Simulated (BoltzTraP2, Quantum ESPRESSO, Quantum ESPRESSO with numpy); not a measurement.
## BN: polar coupling, polarons and model mobilities

Wanted: Fröhlich constants, polaron energies and a first estimate of mobilities in BN.

Main program and level: Quantum ESPRESSO 7.5; DFT LDA, scalar-relativistic, plane waves, PseudoDojo norm-conserving pseudopotentials.

**Measured values to reproduce.**

For BN, zinc blende (cubic) (commercial high-pressure high-temperature grown grain, about 200 um), “Strong Confinment of optical fields using localised surface phonon polaritons in cubic Boron Nitride” (2018, arxiv:1812.11146) gives, by Raman scattering, 488 nm excitation: Raman mode (TO phonon at Gamma) 1056 cm⁻¹.

Most raw output is cut from this account.

## (1) The starting structure

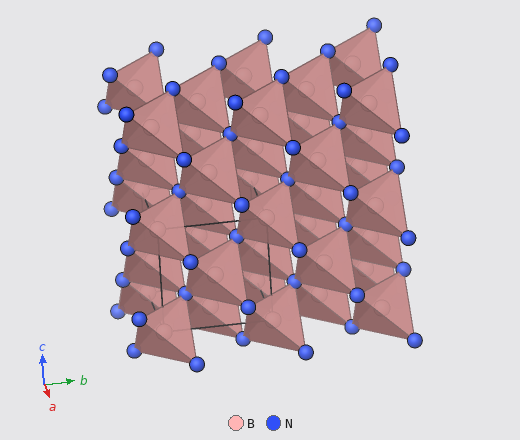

The cell as given, slightly off an axis (boron pink, nitrogen blue). 1×2×2 cells are drawn. This picture shows the conventional cell, with its axes. Some periodic images of atoms are drawn too.

## (2) Ground state

The self-consistent density of the unstrained cell, on which its band runs build.

File scf.in:

```
&control
   calculation = 'scf'
   prefix = 'x'
   outdir = './tmp'
   pseudo_dir = './pseudo'
   tprnfor = .true.
   tstress = .true.
/
&system
   ibrav = 0
   nat = 2
   ntyp = 2
   ecutwfc = 84.0
   occupations = 'fixed'
   nbnd = 6
/
&electrons
   conv_thr = 1.0d-12
   mixing_beta = 0.7
   electron_maxstep = 100
/
ATOMIC_SPECIES
 B      10.8100  B.upf
 N      14.0070  N.upf
CELL_PARAMETERS angstrom
     0.000000000    1.813001000    1.813001000
     1.813001000    0.000000000    1.813001000
     1.813001000    1.813001000    0.000000000
ATOMIC_POSITIONS crystal
 B      0.000000000   0.000000000   0.000000000
 N      0.250000000   0.250000000   0.250000000
K_POINTS automatic
 12 12 12 0 0 0
```

Launch:

```bash
> OMP_NUM_THREADS=1 mpirun -n 8 pw.x -nk 8 -in scf.in > scf.out
```

Wall time 2.2 s (8 MPI ranks of Arm Neoverse V2, shared host); peak memory 0.08 GiB; 17 s of CPU time.

This step gave:

| Item | Value |
| --- | --- |
| free energy | -365.3205 eV |
| energy per atom | -182.6602 eV |
| volume per atom | 5.959 Å³ |
| pressure | -13.90 GPa |
| gap on the ground-state mesh | 4.407 eV |

At this level the gap is 4.41 eV on the k-mesh of the self-consistent run, which can miss the band edges.

## (3) Effective masses

The curvature is taken from levels at small steps around each extremum, in 13 directions and at two step lengths.

File bands.in:

```
&control
  verbosity = 'high'
   calculation = 'bands'
   prefix = 'x'
   outdir = './tmp'
   pseudo_dir = './pseudo'
/
&system
  nbnd = 12
   ibrav = 0
   nat = 2
   ntyp = 2
   ecutwfc = 84.0
   occupations = 'fixed'
/
&electrons
  diago_full_acc = .true.
  diago_thr_init = 1.0d-9
   conv_thr = 1.0d-12
   mixing_beta = 0.7
   electron_maxstep = 100
/
ATOMIC_SPECIES
 B      10.8100  B.upf
 N      14.0070  N.upf
CELL_PARAMETERS angstrom
     0.000000000    1.813001000    1.813001000
     1.813001000    0.000000000    1.813001000
     1.813001000    1.813001000    0.000000000
ATOMIC_POSITIONS crystal
 B      0.000000000   0.000000000   0.000000000
 N      0.250000000   0.250000000   0.250000000
K_POINTS crystal
 106
   0.000000000 -0.500000000 -0.500000000 1
   0.000000000 -0.488458077 -0.488458077 1
   0.011541923 -0.500000000 -0.488458077 1
   0.011541923 -0.488458077 -0.500000000 1
   0.008161372 -0.491838628 -0.483677256 1
  -0.008161372 -0.491838628 -0.500000000 1
   0.008161372 -0.483677256 -0.491838628 1
  -0.008161372 -0.500000000 -0.491838628 1
      [... 98 more points cut here ...]
```

Launch:

```bash
> OMP_NUM_THREADS=1 mpirun -n 8 pw.x -nk 8 -in bands.in > bands.out
```

Elapsed: 2.2 s, on 8 MPI ranks; peak memory 0.08 GiB; 17 s of CPU time.

Numbers from this step:

| Quantity | Value |
| --- | --- |
| gap | 4.407 eV |
| least direct gap at the extrema | 8.702 eV |

Principal masses from central differences at 0.008 and 0.03 1/Å; none where several bands meet, where no mass tensor could be fitted or where the gap at the point is too small for a parabola; 0.04 and 0.08 1/Å away from Γ, where the plane-wave count jumps with k. Band extrema:

```
      band  point  k1    k2    k3  valleys in the zone  degeneracy  E - E_VBM (eV)  direct gap there (eV)  m1 (m_e)  m2 (m_e)  m3 (m_e)  DOS mass of one valley (m_e)  conductivity mass (m_e)  non-parabolicity (1/eV)
conduction      X   0  -0.5  -0.5                    3           1           4.407                  9.293     0.301     0.301     0.911                         0.436                    0.388                        -
   valence      Γ   0     0     0                    1           3               0                  8.702         -         -         -                             -                        -                        -
```

The refined gap is 4.407 eV, within a few meV of the value on the ground-state mesh. The valence top is threefold here, which spin–orbit coupling would split.

## (4) Deformation potentials

Levels of different cells share no zero. Differences between bands need none; single edges are taken against the potential at the nuclei.

This step: DFT LDA, scalar-relativistic, plane waves, PseudoDojo norm-conserving pseudopotentials (Quantum ESPRESSO with numpy post-processing).

This step gave:

```yaml
bulk_modulus: 349.7 GPa
conduction_volume_potential: 0.568 eV, from the electrostatic potential at the nuclei
valence_volume_potential: 1.943 eV, from the electrostatic potential at the nuclei
c11: 756.2 GPa
c12: 145.5 GPa
c44: 436 GPa
shear_deformation_potential_b: -3.299 eV (Bir-Pikus, valence band at Γ)
shear_deformation_potential_d: -2.597 eV (Bir-Pikus, valence band at Γ)
u_of_the_x_valleys: 17.37 eV, Herring-Vogt Xi_u of that conduction valley
effective_acoustic_potentials: 10.84, 5.98 eV, electrons and holes, as the scattering model takes them: the volume part, with a shear part where a uniaxial potential or b and d were obtained; below cubic symmetry the r.m.s. over the strain directions that were run, each counted once
volume_deformation_potential_of_the_gap: -1.375 eV, dE_gap/dlnV
pressure_coefficient_of_the_gap: 3.9 meV/GPa
```

Central differences at +-0.01; hydro per unit volume strain; trig: xy = yz = xz; mean over a degenerate set; potential at the nuclei: smooth potential under a Gaussian of 0.2 Å, mean over atoms; neither reference gives absolute potentials. Deformation, by row:

```
strain        band  point  kx (Å⁻¹)  ky (Å⁻¹)  kz (Å⁻¹)  dE/d(strain), from the electrostatic potential at the nuclei (eV)  the same from the deepest semicore band (eV)  lowest branch less the mean (eV)  highest branch less the mean (eV)
 hydro  conduction      X    -1.733         0         0                                                              0.568                                             -                                 -                                  -
 hydro     valence      Γ         0         0         0                                                              1.943                                             -                                 0                                  0
    zz  conduction      X    -1.733         0         0                                                             -5.224                                             -                                 -                                  -
    zz  conduction      X         0         0    -1.733                                                              12.15                                             -                                 -                                  -
    zz     valence      Γ         0         0         0                                                              1.945                                             -                            -6.599                              3.299
  trig  conduction      X    -1.733         0         0                                                              0.142                                             -                                 -                                  -
  trig     valence      Γ         0         0         0                                                             -0.047                                             -                            -8.995                              4.497
```

One per cent more volume, by uniform scaling, moves the gap of 4.41 eV by -14 meV.

## (5) Linear response at Γ

Polar scattering is set by the two dielectric constants and the longitudinal optical modes, which linear response at the zone centre gives.

This step: DFT LDA, scalar-relativistic, plane waves, PseudoDojo norm-conserving pseudopotentials (Quantum ESPRESSO 7.5).

File ph.in:

```
phonons
&inputph
   prefix = 'x'
   outdir = './tmp'
   fildyn = 'g.dyn'
   tr2_ph = 1.0d-16
   epsil = .true.
/
0.000000000 0.000000000 0.000000000
```

scf.in is that of step 2.

Launch:

```bash
> OMP_NUM_THREADS=1 mpirun -n 8 ph.x -nk 8 -in ph.in > ph.out
```

The job ended after 12 s (8 MPI ranks; peak memory 0.21 GiB; 93 s of CPU time).

Numbers from this step:

| Item | Value |
| --- | --- |
| Γ frequencies | 1.94, 1.94, 1.94, 1021, 1021, 1021 cm⁻¹ (negative: imaginary), no sum rule, no LO-TO term |
| Γ symmetry | T_2 G_15 P_4 I+R, T_2 G_15 P_4 I+R, T_2 G_15 P_4 I+R, T_2 G_15 P_4 I+R, T_2 G_15 P_4 I+R, T_2 G_15 P_4 I+R |

ε∞:

```
4.54 0.00 0.00
0.00 4.54 0.00
0.00 0.00 4.54
```

Born charge (rows field, columns displacement), before the sum rule (e), principal values of the symmetric part by kind of site:

```
atom  atoms with these values    low  middle   high   mean
  B1                        1   1.90    1.90   1.90   1.90
  N2                        1  -1.90   -1.90  -1.90  -1.90
```

In full for B1:

```
1.90 0.00 0.00
0.00 1.90 0.00
0.00 0.00 1.90
```

Normalised displacements of the dynamical-matrix file; no sum rule. The modes at Γ (shares of kinetic energy by element, %):

```
mode  frequency (cm⁻¹)          symmetry  B %  N %
   1               1.9  T_2 G_15 P_4 I+R   44   56
   2               1.9  T_2 G_15 P_4 I+R   44   56
   3               1.9  T_2 G_15 P_4 I+R   44   56
   4            1020.6  T_2 G_15 P_4 I+R   56   44
   5            1020.6  T_2 G_15 P_4 I+R   56   44
   6            1020.6  T_2 G_15 P_4 I+R   56   44
```

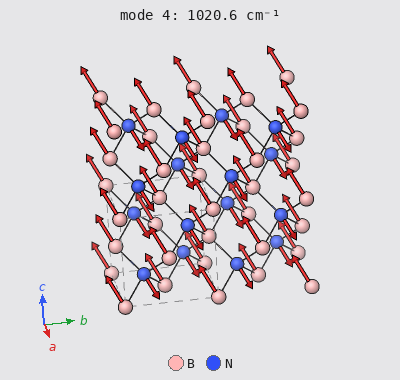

Displacement patterns of mode 4 at Γ; arrows are exaggerated. Bonds to atoms that aren't drawn are left out. 1×2×2 conventional cells are drawn. Some periodic images of atoms are drawn too.

## (6) Modes, infrared intensities and the static constant

The dynamical matrix is diagonalised with the sum rule, and the modes' dipoles give the ionic part of the static constant.

File dynmat.in:

```
&input
   fildyn = 'g.dyn'
   asr = 'simple'
   fileig = 'dynmat.eig'
   lperm = .true.
/
```

Launch:

```bash
> dynmat.x -in dynmat.in > dynmat.out
```

Wall time 0.47 s (1 thread); peak memory 0.21 GiB.

This step gave:

```yaml
frequencies: 0, 0, 0, 1021, 1021, 1021 cm⁻¹
```

Unit eigenvectors of the mass-weighted matrix after the sum rule; no LO-TO term. Modes at Γ, with each element's share of the kinetic energy:

```
mode  frequency (cm⁻¹)          symmetry  B %  N %
   1               0.0  T_2 G_15 P_4 I+R   44   56
   2               0.0  T_2 G_15 P_4 I+R   44   56
   3               0.0  T_2 G_15 P_4 I+R   44   56
   4            1020.6  T_2 G_15 P_4 I+R   56   44
   5            1020.6  T_2 G_15 P_4 I+R   56   44
   6            1020.6  T_2 G_15 P_4 I+R   56   44
```

Each mode apart, no LO-TO term. Lines of the infrared spectrum (strongest = 100):

```
position (cm⁻¹)  lines merged             label  IR intensity, relative
           1021             3  T_2 G_15 P_4 I+R                     100
```

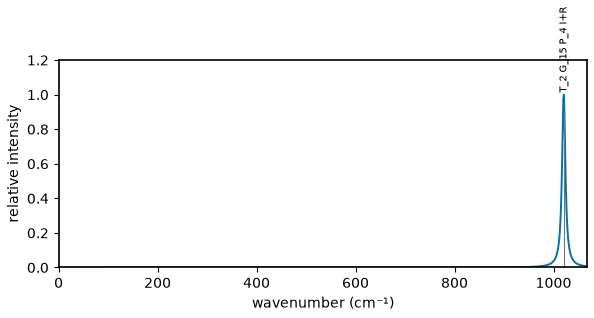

The infrared spectrum, broadened with Lorentzians of width 8 cm⁻¹; bars mark the lines.

ε₀ (ions relaxed, fixed cell):

```
6.88 0.00 0.00
0.00 6.88 0.00
0.00 0.00 6.88
```

## (7) Zone-centre modes with the field of longitudinal waves

File dynmat.in:

```
&input
   fildyn = 'g.dyn'
   asr = 'simple'
   fileig = 'dynmat.eig'
   q(1) = 1.0
   q(2) = 0.0
   q(3) = 0.0
/
```

Launch:

```bash
> dynmat.x -in dynmat.in > dynmat.out
```

The job ended after 0.47 s (1 thread; peak memory 0.21 GiB).

This step gave:

```yaml
frequencies: 0, 0, 0, 1021, 1021, 1256 cm⁻¹
```

## (8) Polaron and mobility models

The masses and dielectric data now enter closed formulas: Feynman's polaron for polar coupling, and, with the potentials and the stiffness, relaxation times for acoustic, polar and impurity scattering.

This step: DFT LDA, scalar-relativistic, plane waves, PseudoDojo norm-conserving pseudopotentials (Quantum ESPRESSO with numpy post-processing).

Numbers from this step:

| Item | Value |
| --- | --- |
| electron hydrogenic level | 112 meV, effective-mass donor or acceptor, conductivity mass and static constant |
| electron bohr radius | 9.38 Å |
| hole hydrogenic level | 178 meV, effective-mass donor or acceptor, conductivity mass and static constant |
| hole bohr radius | 5.88 Å |
| Fröhlich estimate of the gap shift | -174.8 meV, zero-point, weak-coupling estimate |
| Wannier exciton binding | 157, 68.6 meV, with eps_inf and with eps_static |

Parabolic valleys; elastic rates added, polar scattering with in-scattering (Rode's ladder). Electrons at 300 K, model:

```
n = N_ionised (cm^-3)  mobility (cm²/Vs)  |S| (uV/K)  conductivity (S/cm)  power factor (uW/cm K²)
              1.00e15               2540        1048                0.408                    0.448
              1.00e16               2010         868                 3.21                     2.42
              1.00e17               1060         701                 16.9                     8.33
              1.00e18                366         524                 58.7                     16.1
              1.00e19                159         310                  254                     24.4
              1.00e20                101         113                 1610                     20.7
```

Parabolic valleys; elastic rates added, polar scattering with in-scattering (Rode's ladder). Holes at 300 K, model:

```
n = N_ionised (cm^-3)  mobility (cm²/Vs)  |S| (uV/K)  conductivity (S/cm)  power factor (uW/cm K²)
              1.00e15               1530        1145                0.245                    0.322
              1.00e16               1270         961                 2.04                     1.88
              1.00e17                721         793                 11.6                     7.26
              1.00e18                248         620                 39.8                     15.3
              1.00e19                 86         414                  138                     23.6
              1.00e20               62.5         188                 1000                     35.3
```

Isotropic Froehlich model, one effective LO mode; binding, v, w, mass and radius near 0 K, while the mobility takes v and w at 300 K. Polarons, by row:

```
 carrier  Froehlich alpha  alpha hw (meV)  Feynman binding energy (meV)     v     w  model mass v²/w² (band masses)  radius (Å)  Hellwarth mobility at 300 K (cm²/Vs)
electron            0.461            71.8                          72.5     3  2.89                            1.08        28.3                                  1750
    hole            0.664             103                           105  3.02  2.86                            1.11        16.3                                   729
```

300 K, model. The mobility by carriers; values in cm²/Vs:

```
carriers (cm^-3)  electron, mobility  hole, mobility
          1.0e15                2540            1530
          1.0e16                2010            1270
          1.0e17                1060             721
          1.0e18                 366             248
          1.0e19                 159              86
          1.0e20                 101            62.5
```

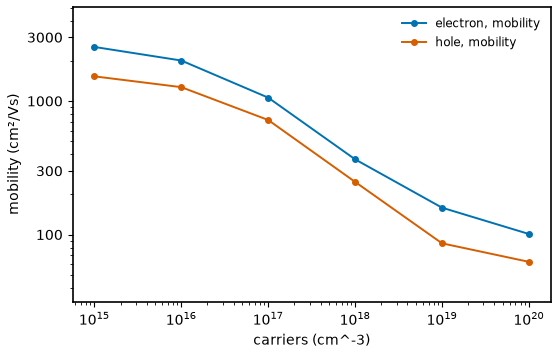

Mobility, plotted against carriers.

Models at n = N_ionised = 1e16 cm^-3; no intervalley or optical deformation scattering. Electron mobility against temperature; values in cm²/Vs:

```
temperature (K)  Hellwarth polaron  acoustic  polar optical  impurity  total
            100              1.1e8     20800          1.6e9      5230   3410
            150              3.8e5     11300          4.0e6      8270   3570
            200              24600      7360          2.0e5     11600   3240
            300               1750      4010          10100     18900   2010
            400                496      2600           2160     27000    994
            500                240      1860            822     35700    516
            700                108      1120            253     54600    197
```

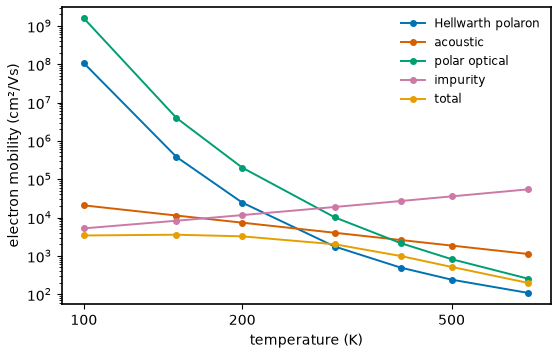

Electron mobility against temperature.

Models at n = N_ionised = 1e16 cm^-3; no intervalley or optical deformation scattering. Table of hole mobility by temperature; values in cm²/Vs:

```
temperature (K)  Hellwarth polaron  acoustic  polar optical  impurity  total
            100              4.5e7     14400          6.9e8      4120   2570
            150              1.6e5      7820          1.7e6      6640   2640
            200              10300      5080          87300      9400   2350
            300                729      2760           4390     15500   1270
            400                207      1800            942     22300    545
            500                100      1280            358     29600    261
            700                 45       776            110     45600   93.4
```

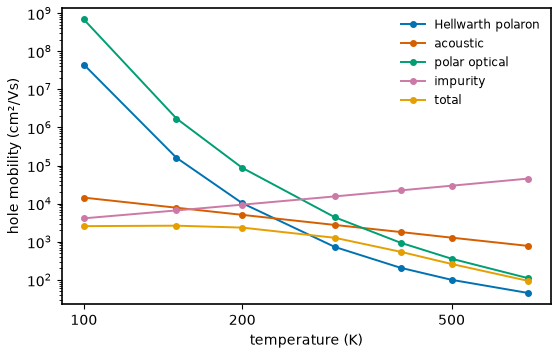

Hole mobility against temperature.

Formulas: α = (e²/4πε₀ħ)(1/ε∞ − 1/ε₀)√(m/2ħω) with the density-of-states mass of one valley; Feynman's variational v and w at temperature (Ōsaka), with Hellwarth's mobility on the conductivity mass; acoustic rate ∝ D² kT g(E)/C; Brooks–Herring impurities; elastic rates added at each energy, and the polar term solved with its in-scattering on Rode's ladder of energies E ± ħω; hydrogenic level 13.6 eV · m/ε₀² on the conductivity mass. The relaxation-time rows were computed again from the same inputs, since a first pass had left out the in-scattering and read low.

The models took:

| Property | Result |
| --- | --- |
| masses from | DFT LDA, scalar-relativistic, plane waves, PseudoDojo norm-conserving pseudopotentials  |
| coupling from | DFT LDA, scalar-relativistic, plane waves, PseudoDojo norm-conserving pseudopotentials  |
| ε∞ | 4.543  |
| ε static | 6.878  |
| LO energy | 155.7 meV, effective (Hellwarth-Biaggio B) |
| longitudinal modulus | 860.8 GPa |
| potential reference | electrostatic potential at the nuclei  |
| electron DOS mass | 0.436 m_e, one valley and band |
| electron conductivity mass | 0.388 m_e |
| electron valleys or bands | 3  |
| electron deformation potential | 10.84 eV (0.5 at least) |
| hole DOS mass | 0.904 m_e, one valley and band |
| hole conductivity mass | 0.619 m_e |
| hole valleys or bands | 3  |
| hole deformation potential | 5.98 eV (0.5 at least) |

## (9) Summary of results

| Quantity | Value |
| --- | --- |
| electron polaron | α = 0.461, binding 72.5 meV, Hellwarth mobility (polar modes) 1750 cm²/Vs at 300 K |
| hole polaron | α = 0.664, binding 105 meV, Hellwarth mobility (polar modes) 729 cm²/Vs at 300 K |
| electron mobility, model, 300 K, 1e17 cm⁻³ | 1060 cm²/Vs |
| hole mobility, model, 300 K, 1e17 cm⁻³ | 721 cm²/Vs |
| electron hydrogenic level | 112 meV, effective-mass donor or acceptor, conductivity mass and static constant |
| electron bohr radius | 9.38 Å |
| hole hydrogenic level | 178 meV, effective-mass donor or acceptor, conductivity mass and static constant |
| hole bohr radius | 5.88 Å |
| Fröhlich estimate of the gap shift | -174.8 meV, zero-point, weak-coupling estimate |
| Wannier exciton binding | 157, 68.6 meV, with eps_inf and with eps_static |

What this shows: The relaxation-time mobilities include in-scattering, computed again from the inputs after a first pass without it. Both carriers couple weakly to the polar modes (α under 1), and a band picture holds. The continuum model cannot tell whether a carrier traps itself on a few atoms, as holes do in many halides and oxides. Two models stand side by side: the polaron model dresses the carrier and counts polar modes alone, while the relaxation-time model keeps the bare mass and adds acoustic and impurity scattering, so their mobilities need not agree. Hellwarth's formula also reads low where kT is well under the phonon energy, by about 3kT/2ħω. For electrons at 300 K and 1e16 cm⁻³ the acoustic scattering limits the model's mobility. For holes at 300 K and 1e16 cm⁻³ the acoustic scattering limits the model's mobility. These are closed-form models on parabolic, isotropic bands, good for trends. They leave out intervalley, optical deformation and piezoelectric scattering, so where polar coupling is weak the mobilities can be several times too high, for holes up to ten times. Semilocal functionals usually give gaps that are too small, and light masses that are too light along with them. Without spin–orbit coupling the valence top is threefold; the coupling would split off one band and change the heavy-hole masses.

Calculation against experiment:

| quantity | measured | LDA PseudoDojo norm-conserving, Quantum ESPRESSO |
| --- | --- | --- |
| Raman mode, TO phonon at Gamma (cm⁻¹) | 1056 | 1021 (-3.4 %) |

Measured values from arxiv:1812.11146 (2018).

**Verdict.** The Raman mode is off by -3.4 %: fair agreement. The grades are ours: good and fair within 3 and 7 % for the Raman mode. Zero-point motion and thermal motion are not in the computed Raman mode.

[Launcher and loader lines and one remark on files are left out of these logs.]

[Logs are printed without paths, hosts, clocks, repeated set-up lines and the standing remarks that a program may print on its own settings, such as how far it seeks lower states.]

[Hosts, paths, dates, database ids (printed as entryN), source tags and the programs' standing remarks are cut or masked in the printed files.]
